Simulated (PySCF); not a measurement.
**1,1,1-trifluoro-2,2,2-trichloroethane (C₂Cl₃F₃): electronic excitations at several levels of theory, part 1 of 2**

Aim: compute the electronic excitations of 1,1,1-trifluoro-2,2,2-trichloroethane (C₂Cl₃F₃) (`FC(F)(F)C(Cl)(Cl)Cl`) at several levels, and see how far they spread and what each costs.

Programs: PySCF 2.14.0, with density-fitted response routines of our own. Each step states its level of theory. These are calculated values for one molecule in the gas phase, unless marked as measured. Atoms count from 0, in the outputs and in this text.

**Experimental background.**

NIST CCCBDB Release 22 (SRD 101), experimental dipoles reports, for the gas: dipole moment 0.74 D.

The results are compared with them further down.

## (1) The molecule as given

8 atoms, charge 0, multiplicity 1; geometry from: GFN2-xTB.

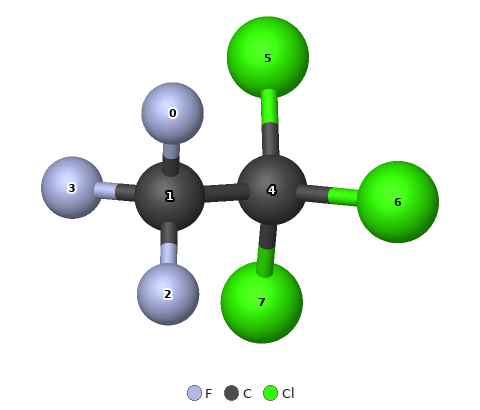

The starting geometry (fluorine light blue, carbon dark grey, chlorine green), atoms numbered.

## (2) Optimising the geometry at PBE0-D3(BJ)/def2-SVP

What the job is given:

```
{"job": {"xc": "PBE0", "basis": "def2-SVP", "d3": "d3bj", "grid": 1, "kind": "geom"}, "charge": 0, "multiplicity": 1}
F     -0.829863     1.265806    -0.949988
C     -0.757949     0.203942    -0.151130
F     -1.408154     0.502378     0.970952
F     -1.417667    -0.788071    -0.744073
C      0.705944    -0.186883     0.134414
Cl     1.495783    -0.566230    -1.404281
Cl     1.509387     1.180814     0.921153
Cl     0.711576    -1.602344     1.198389
```

Output:

```text
step   0  E = -1754.79990816  max force = 0.024952
step   1  E = -1754.79889260  max force = 0.017782
step   2  E = -1754.79990012  max force = 0.008278
step   3  E = -1754.80041875  max force = 0.002132
step   4  E = -1754.80060021  max force = 0.002245
step   5  E = -1754.80063810  max force = 0.001824
step   6  E = -1754.80064951  max force = 0.000666
step   7  E = -1754.80064990  max force = 0.000172
optimisation converged
```

Wall time 91 s (1 thread, shared host).

Relaxation path: (the energy doesn't fall at every step)

| step | energy from step 0 (eV) | largest force component (eV/Å) |
| --- | --- | --- |
| 0 | 0.0000 | 1.2831 |
| 1 | 0.0276 | 0.9144 |
| 2 | 0.0002 | 0.4257 |
| 3 | -0.0139 | 0.1096 |
| 4 | -0.0188 | 0.1154 |
| 5 | -0.0199 | 0.0938 |
| 6 | -0.0202 | 0.0342 |
| 7 | -0.0202 | 0.0088 |

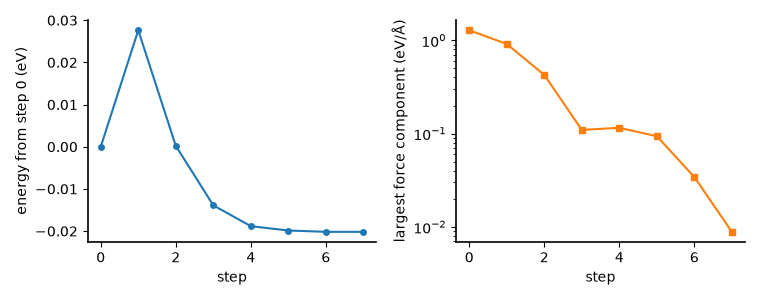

Energy and force, step by step.

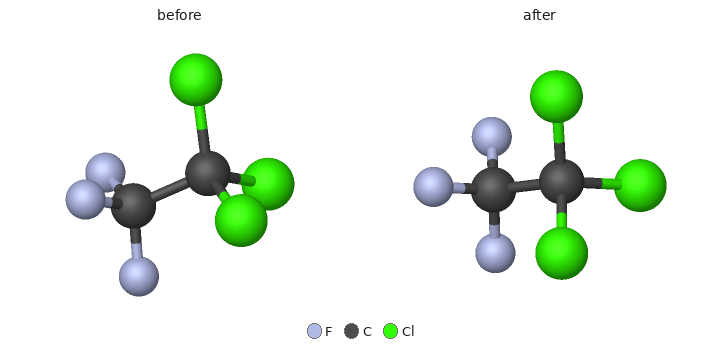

The geometry before (left) and after (right).

Distances of close pairs at the start and the end, largest changes first:

| bond | before (Å) | after (Å) | change (Å) |
| --- | --- | --- | --- |
| C1–C4 | 1.542 | 1.557 | +0.015 |
| F0–C1 | 1.331 | 1.322 | -0.008 |
| C1–F3 | 1.331 | 1.323 | -0.008 |
| C1–F2 | 1.331 | 1.323 | -0.008 |
| C4–Cl6 | 1.771 | 1.765 | -0.006 |
| C4–Cl7 | 1.771 | 1.765 | -0.006 |
| C4–Cl5 | 1.771 | 1.766 | -0.005 |

The end geometry stands in the next job.

| at the end point | value |
| --- | --- |
| point group (found at 0.08 Å tolerance) | C3v |
| rotational constants (GHz, main isotopes) | 1.323, 1.115, 1.114 |
| dipole moment (D) | 0.55 |

## (3) Excited states and response: CAM-B3LYP/def2-SVPD

What the job is given:

```
{"job": {"kind": "uv", "xc": "CAM-B3LYP", "basis": "def2-SVPD", "ip": true}, "charge": 0, "multiplicity": 1}
F     -1.449503     0.879043     0.514498
C     -0.577912     0.432820    -0.374236
F     -1.215340    -0.323431    -1.253294
F     -0.045736     1.465871    -1.005714
C      0.536036    -0.391384     0.334762
Cl     1.352825     0.656857     1.497587
Cl    -0.217988    -1.757309     1.159116
Cl     1.674435    -0.959331    -0.888361
```

Level: TDDFT CAM-B3LYP/def2-SVPD, vertical, gas phase, core orbitals frozen in the response.

Output:

```text
coarse grid: 10304 points
cycle   1  E = -1755.1200317601  dE =  1.544e+00  |g| = 1.146e+00  |ddm| = 3.519e+00
cycle   2  E = -1754.7960146893  dE =  3.240e-01  |g| = 1.799e+00  |ddm| = 2.714e+00
cycle   3  E = -1755.3981745647  dE = -6.022e-01  |g| = 9.071e-02  |ddm| = 1.789e+00
cycle   4  E = -1755.3991738243  dE = -9.993e-04  |g| = 6.149e-02  |ddm| = 1.563e-01
cycle   5  E = -1755.4000230717  dE = -8.492e-04  |g| = 1.154e-02  |ddm| = 1.018e-01
cycle   6  E = -1755.4000510424  dE = -2.797e-05  |g| = 2.511e-03  |ddm| = 1.484e-02
cycle   7  E = -1755.4000532220  dE = -2.180e-06  |g| = 6.206e-04  |ddm| = 6.365e-03
final grid: 92472 points
cycle   8  E = -1755.5887468894  dE = -1.962e-05  |g| = 3.839e-03  |ddm| = 3.713e-02
cycle   9  E = -1755.5887462559  dE =  6.335e-07  |g| = 4.348e-03  |ddm| = 7.088e-03
cycle  10  E = -1755.5887492654  dE = -3.009e-06  |g| = 4.996e-04  |ddm| = 3.656e-03
cycle  11  E = -1755.5887493195  dE = -5.415e-08  |g| = 1.392e-04  |ddm| = 7.766e-04
cycle  12  E = -1755.5887493236  dE = -4.054e-09  |g| = 5.615e-05  |ddm| = 2.263e-04
cycle  13  E = -1755.5887493242  dE = -6.680e-10  |g| = 6.424e-06  |ddm| = 7.514e-05
converged SCF energy = -1755.5887493242

Static polarisability (au): isotropic 67.832, principal 61.438 71.022 71.037

Singlet excitations
state   eV       nm        f      main configurations
  1   6.6369    186.8   0.00000   H->L 0.88
  2   7.0622    175.6   0.01570   H-1->L 0.72, H-3->L+1 0.10
  3   7.0660    175.5   0.01605   H-2->L 0.71, H-3->L+2 0.10
  4   7.2690    170.6   0.00134   H-3->L 0.61, H-1->L+1 0.17, H-2->L+2 0.14
  5   7.3162    169.5   0.00398   H->L+1 0.56, H-5->L 0.18
  6   7.3228    169.3   0.00435   H->L+2 0.56, H-4->L 0.18, H-2->L+2 0.08
  7   8.0338    154.3   0.00109   H->L+1 0.26, H-2->L+1 0.19, H-1->L+2 0.15
  8   8.0384    154.2   0.00097   H->L+2 0.27, H-1->L+1 0.17, H-2->L+2 0.17
  9   8.1359    152.4   0.00000   H-1->L+2 0.45, H-2->L+1 0.41
 10   8.1581    152.0   0.00287   H-3->L 0.33, H-1->L+1 0.32, H-2->L+2 0.31

Triplet excitations (Tamm-Dancoff, eV): 5.9524 6.2341 6.2362 6.5213
Vertical ionisation energy (delta-SCF) = 11.7456 eV
Vertical electron affinity (delta-SCF) = -0.5848 eV
```

It took 6.7 min on 1 thread, shared host.

Frontier orbitals and where they lie:

| orbital | eV | atoms |
| --- | --- | --- |
| HOMO−3 | -11.46 | Cl5 24 %, Cl7 24 %, Cl6 24 % |
| HOMO−2 | -11.18 | Cl6 42 %, Cl7 34 %, Cl5 15 % |
| HOMO−1 | -11.18 | Cl5 46 %, Cl7 27 %, Cl6 19 % |
| HOMO | -10.71 | Cl5 33 %, Cl7 33 %, Cl6 33 % |
| LUMO | -0.12 | Cl5 26 %, Cl7 25 %, Cl6 25 % |
| LUMO+1 | 0.51 | Cl5 38 %, C4 28 %, Cl7 17 % |
| LUMO+2 | 0.52 | Cl6 34 %, C4 28 %, Cl7 26 % |

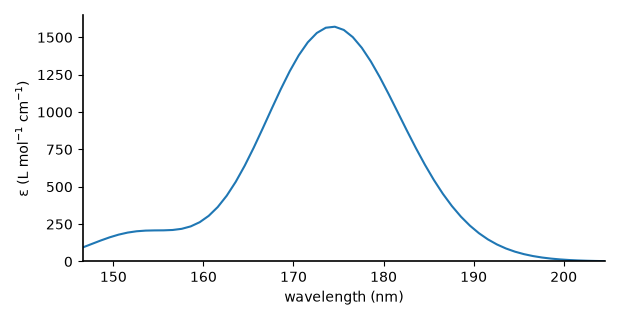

Absorption spectrum: each of the 10 states is a Gaussian band of 0.4 eV half-width at 1/e. Beyond the last state computed it falls off for lack of states.

Further results of this job:

| property | computed | measured |
| --- | --- | --- |
| dipole moment (D) | 0.65 | 0.74 |
| polarisability (Å³) | 10.05 | – |
| HOMO–LUMO gap (eV) | 10.59 | – |
| −ε(HOMO) (eV) | 10.71 | – |

Measured: gas; NIST CCCBDB Release 22 (SRD 101), experimental dipoles.

## (4) TDDFT and polarisability: wB97X-D/def2-SVPD

Settings changed since step 3:

```diff
@@ -1,2 +1,2 @@
-{"job": {"kind": "uv", "xc": "CAM-B3LYP", "basis": "def2-SVPD", "ip": true}, "charge": 0, "multiplicity": 1}
+{"job": {"kind": "uv", "xc": "wB97X-D", "basis": "def2-SVPD", "ip": true}, "charge": 0, "multiplicity": 1}
 F     -1.449503     0.879043     0.514498
```

Method: TDDFT wB97X-D/def2-SVPD, vertical, gas phase, core orbitals frozen in the response.

Output:

```text
coarse grid: 10304 points
cycle   1  E = -1755.0321415942  dE =  1.565e+00  |g| = 1.171e+00  |ddm| = 3.547e+00
cycle   2  E = -1754.8088579821  dE =  2.233e-01  |g| = 1.670e+00  |ddm| = 2.757e+00
cycle   3  E = -1755.3305016938  dE = -5.216e-01  |g| = 7.839e-02  |ddm| = 1.744e+00
cycle   4  E = -1755.3315144092  dE = -1.013e-03  |g| = 4.761e-02  |ddm| = 1.360e-01
cycle   5  E = -1755.3320401120  dE = -5.257e-04  |g| = 1.058e-02  |ddm| = 9.093e-02
cycle   6  E = -1755.3320690356  dE = -2.892e-05  |g| = 2.711e-03  |ddm| = 1.601e-02
cycle   7  E = -1755.3320724747  dE = -3.439e-06  |g| = 6.238e-04  |ddm| = 8.649e-03
final grid: 92472 points
cycle   8  E = -1755.5335067190  dE = -1.280e-04  |g| = 8.884e-03  |ddm| = 1.278e-01
cycle   9  E = -1755.5335064751  dE =  2.439e-07  |g| = 9.569e-03  |ddm| = 2.284e-02
cycle  10  E = -1755.5335214454  dE = -1.497e-05  |g| = 1.015e-03  |ddm| = 8.383e-03
cycle  11  E = -1755.5335216690  dE = -2.236e-07  |g| = 4.224e-04  |ddm| = 2.111e-03
cycle  12  E = -1755.5335217151  dE = -4.610e-08  |g| = 1.345e-04  |ddm| = 7.244e-04
cycle  13  E = -1755.5335217191  dE = -3.960e-09  |g| = 2.064e-05  |ddm| = 2.288e-04
cycle  14  E = -1755.5335217193  dE = -2.096e-10  |g| = 7.488e-06  |ddm| = 6.569e-05
converged SCF energy = -1755.5335217193

Static polarisability (au): isotropic 67.450, principal 61.033 70.642 70.675

Singlet excitations
state   eV       nm        f      main configurations
  1   6.6548    186.3   0.00000   H->L 0.90
  2   7.0943    174.8   0.01563   H-1->L 0.75, H-3->L+1 0.10
  3   7.0998    174.6   0.01601   H-2->L 0.74, H-3->L+2 0.10
  4   7.2786    170.3   0.00123   H-3->L 0.66, H-1->L+1 0.14, H-2->L+2 0.13
  5   7.3448    168.8   0.00438   H->L+1 0.60, H-5->L 0.17
  6   7.3527    168.6   0.00477   H->L+2 0.60, H-4->L 0.17
  7   7.9991    155.0   0.00105   H->L+1 0.24, H-2->L+1 0.20, H-1->L+2 0.16
  8   8.0039    154.9   0.00094   H->L+2 0.25, H-1->L+1 0.18, H-2->L+2 0.17
  9   8.1037    153.0   0.00000   H-1->L+2 0.46, H-2->L+1 0.42
 10   8.1080    152.9   0.00285   H-2->L+2 0.33, H-1->L+1 0.33, H-3->L 0.30

Triplet excitations (Tamm-Dancoff, eV): 6.0217 6.3115 6.3150 6.5849
Vertical ionisation energy (delta-SCF) = 11.7077 eV
```

Wall time 5.5 min (1 thread, shared host).

In short: HOMO -11.21 eV, LUMO 0.54 eV; lowest singlet 6.65 eV.

## (5) Excited states and response: LC-wPBE/def2-SVPD

Settings changed since step 4:

```diff
@@ -1,2 +1,2 @@
-{"job": {"kind": "uv", "xc": "wB97X-D", "basis": "def2-SVPD", "ip": true}, "charge": 0, "multiplicity": 1}
+{"job": {"kind": "uv", "xc": "LC-wPBE", "basis": "def2-SVPD", "ip": true}, "charge": 0, "multiplicity": 1}
 F     -1.449503     0.879043     0.514498
```

Method: TDDFT LC-wPBE/def2-SVPD, vertical, gas phase, core orbitals frozen in the response.

Output:

```text
coarse grid: 10304 points
cycle   1  E = -1754.4572644645  dE =  1.677e+00  |g| = 1.241e+00  |ddm| = 3.593e+00
cycle   2  E = -1754.3153648571  dE =  1.419e-01  |g| = 1.619e+00  |ddm| = 2.764e+00
cycle   3  E = -1754.7997557287  dE = -4.844e-01  |g| = 7.564e-02  |ddm| = 1.713e+00
cycle   4  E = -1754.8011376700  dE = -1.382e-03  |g| = 3.755e-02  |ddm| = 1.484e-01
cycle   5  E = -1754.8015256819  dE = -3.880e-04  |g| = 9.340e-03  |ddm| = 9.948e-02
cycle   6  E = -1754.8015615491  dE = -3.587e-05  |g| = 4.177e-03  |ddm| = 2.107e-02
cycle   7  E = -1754.8015682449  dE = -6.696e-06  |g| = 8.528e-04  |ddm| = 1.229e-02
final grid: 92472 points
cycle   8  E = -1755.0679762526  dE = -4.269e-05  |g| = 1.291e-02  |ddm| = 5.043e-02
cycle   9  E = -1755.0679724924  dE =  3.760e-06  |g| = 1.354e-02  |ddm| = 1.696e-02
cycle  10  E = -1755.0680008804  dE = -2.839e-05  |g| = 6.726e-04  |ddm| = 8.765e-03
cycle  11  E = -1755.0680009718  dE = -9.137e-08  |g| = 2.633e-04  |ddm| = 1.034e-03
cycle  12  E = -1755.0680009886  dE = -1.689e-08  |g| = 8.132e-05  |ddm| = 4.839e-04
cycle  13  E = -1755.0680009903  dE = -1.619e-09  |g| = 1.224e-05  |ddm| = 1.422e-04
cycle  14  E = -1755.0680009904  dE = -9.140e-11  |g| = 3.981e-06  |ddm| = 4.711e-05
converged SCF energy = -1755.0680009904

Static polarisability (au): isotropic 66.398, principal 60.416 69.381 69.397

Singlet excitations
state   eV       nm        f      main configurations
  1   6.9333    178.8   0.00000   H->L 0.75
  2   7.2716    170.5   0.01010   H-1->L 0.59, H-3->L+1 0.12
  3   7.2755    170.4   0.01041   H-2->L 0.59, H-3->L+2 0.11, H->L+1 0.08
  4   7.4462    166.5   0.00062   H-3->L 0.51, H-1->L+1 0.17, H-2->L+2 0.15
  5   7.5179    164.9   0.00265   H->L+1 0.38, H-5->L 0.23, H-1->L+2 0.09
  6   7.5231    164.8   0.00296   H->L+2 0.38, H-4->L 0.23, H-2->L+2 0.09
  7   8.6709    143.0   0.00102   H->L+1 0.32, H-2->L 0.18, H-2->L+1 0.12
  8   8.6772    142.9   0.00084   H->L+2 0.32, H-1->L 0.18, H-1->L+1 0.10
  9   8.7560    141.6   0.00000   H-1->L+2 0.38, H-2->L+1 0.35, H->L 0.10
 10   8.7924    141.0   0.00321   H-3->L 0.36, H-1->L+1 0.27, H-2->L+2 0.25

Triplet excitations (Tamm-Dancoff, eV): 6.1185 6.3558 6.3580 6.6071
Vertical ionisation energy (delta-SCF) = 12.1555 eV
```

Run time: 6.7 min. Hardware: 1 thread, shared host.

This run: HOMO -12.18 eV, LUMO 1.11 eV; lowest singlet 6.93 eV.

(Continued in part 2 of 2.)
